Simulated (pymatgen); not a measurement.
# Li₂O: X-ray and neutron lines compared

Li₂O (space group R3̄m, No. 166), with a = 3.624 Å and c = 7.970 Å. Both patterns were computed from this one structure by kinematic theory, for Fe Kα radiation (1.9373 Å) and neutrons of 1.622 Å (nuclear scattering alone). The axis Q = 4π sin θ/λ doesn’t depend on the wavelength, so lines of the same planes stand at the same place.

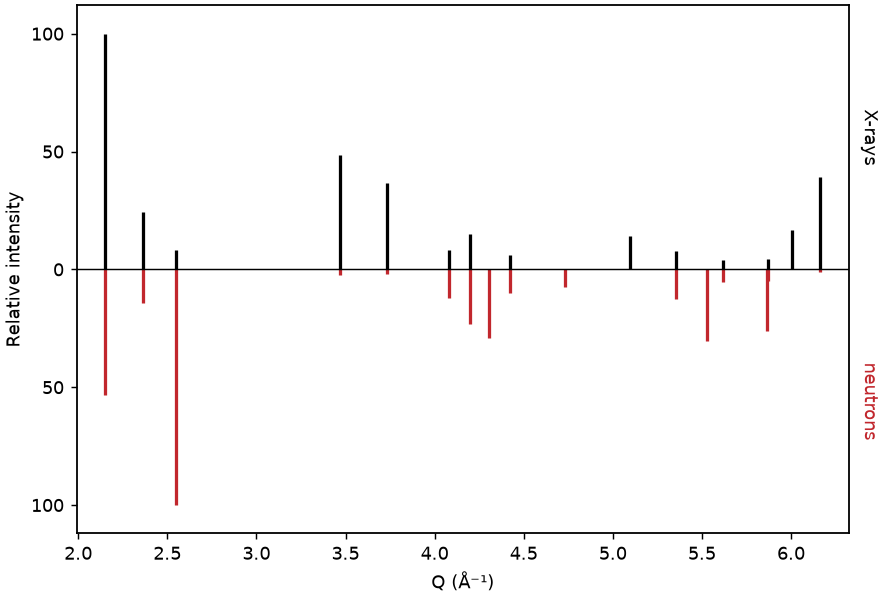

In the range that both cover, (101) (d = 2.920 Å) is the strongest line with X-rays and (012) (d = 2.466 Å) with neutrons. (012) goes from 8 % with X-rays to 100 % with neutrons. (101) goes from 100 % with X-rays to 53 % with neutrons. X-rays scatter from electrons, so O with 8 of them outweighs Li with 3, and the atoms' scattering falls off towards high Q. Neutrons scatter from nuclei, without such a fall-off, and with scattering lengths that have nothing to do with the number of electrons: 5.8 fm for O and −1.9 fm for Li. The negative sign of Li means a phase opposite to that of the other nuclei. The X-ray pattern was computed with the atoms at rest, the neutron pattern with B factors of 2.0 to 2.2 Å². Both patterns are scaled to their strongest line in the range shown; lines under about 1 % are missing. Li₂O normally takes another structure (Fm3̄m).

Measured cost of the runs behind these results (pymatgen, Li2O), all on 1 thread of Arm Neoverse N1, shared host:

| run | wall time |
| --- | --- |
| X-ray powder pattern | 2.3 s |
| neutron powder pattern | 4.6 s |
